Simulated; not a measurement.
# I on the O site in Al₂O₃: how the atoms around it move

I on the O site in Al₂O₃, a crystal with space group R3̄c: charge state −1, in a supercell of 80 atoms. The atoms were relaxed with PBEsol.

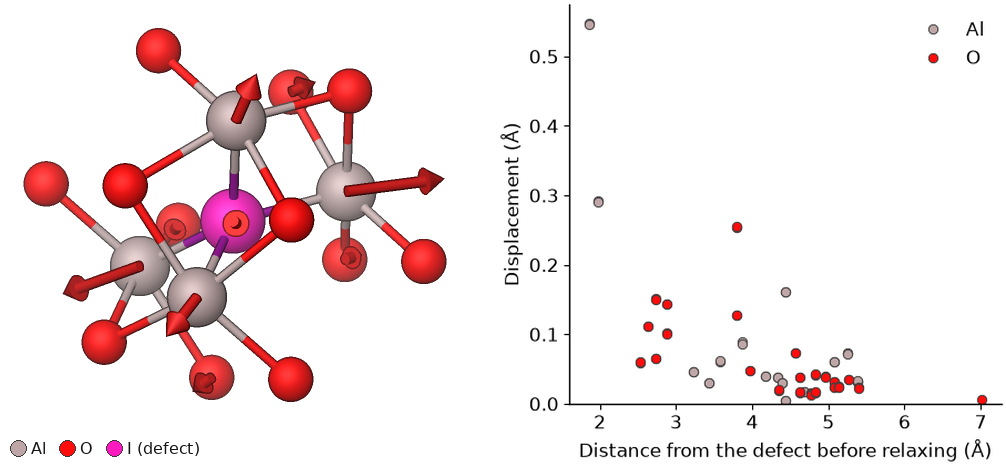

Left: the surroundings of the defect before relaxing, with arrows 3 times as long as the displacements. Right: how far each other atom moves.

The nearest neighbours of the I atom are four Al. Their distance from it grows from 1.92 to 2.35 Å on average. I itself leaves the site's centre by 0.21 Å. The largest displacement of another atom is 0.55 Å; beyond 4.8 Å, half the shortest distance between a defect and its periodic image, no atom moves by more than 0.08 Å.

Cost of the run (relaxation of atoms, PBEsol, Al32IO47, 80 atoms, charge -1, k-mesh 1×1×1, cutoff 420 eV): 58 s of wall time on 4 threads of Arm Neoverse V1, shared host.
